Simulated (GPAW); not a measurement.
# What local fields do to GaN

GaN in the cubic space group F4̄3m; a = 4.507 Å. The run used PBE in GPAW, in the random-phase approximation with local fields, on a mesh of 13 × 13 × 13 k-points, with Lorentzian lines of 0.30 eV full width, widened afterwards by a Gaussian of 0.45 eV to dampen the ripples of the k-mesh.

The dashed curve comes from the same bands and matrix elements, but takes the inner field as uniform.

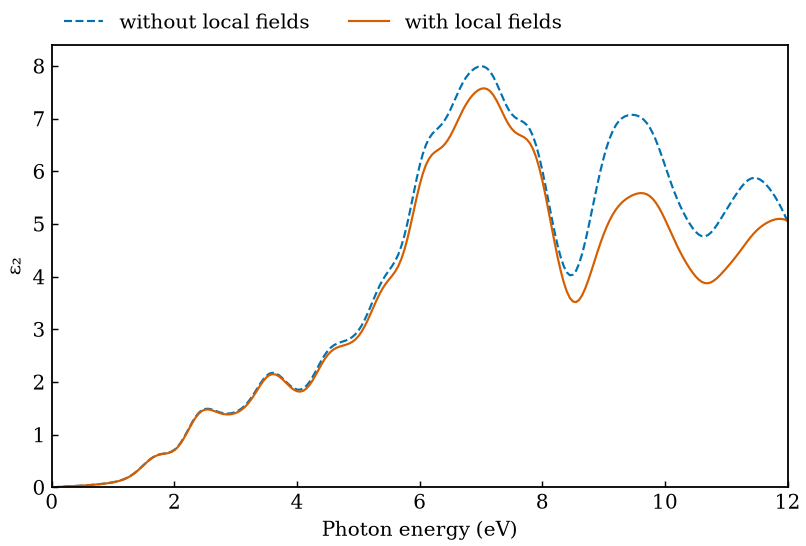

Local fields take the electrons' dielectric constant ε∞ from 6.03 to 5.74, a change of −4.8 %. Over the range shown they shrink the area under ε₂ by 10 %. The tallest peak of ε₂ stays near 7.1 eV while its height goes from 8.00 to 7.58.

Weak waves in the curves can still stem from the k-mesh. Excitons are missing, so measured absorption is stronger near its onset. The gap of PBE is as a rule too small: direct transitions that show just above it here may need more energy in the real crystal.

Unless a measurement is named, the values are calculated.

Measured cost of this study's runs, whether or not they are used above (GPAW, PBE, GaN, 2 atoms, cutoff 500 eV), all on 1 thread of Arm Neoverse V1, shared host:

| run | k-mesh | local-field cutoff | wall time |
| --- | --- | --- | --- |
| SCF | 9×9×9 | – | 5.3 s |
| states at fixed density | 13×13×13 | – | 31 s |
| dielectric function | 13×13×13 | 60 eV | 4.8 s |

Each time is that of one step. Some steps read the files of earlier runs, which need not all be listed here.
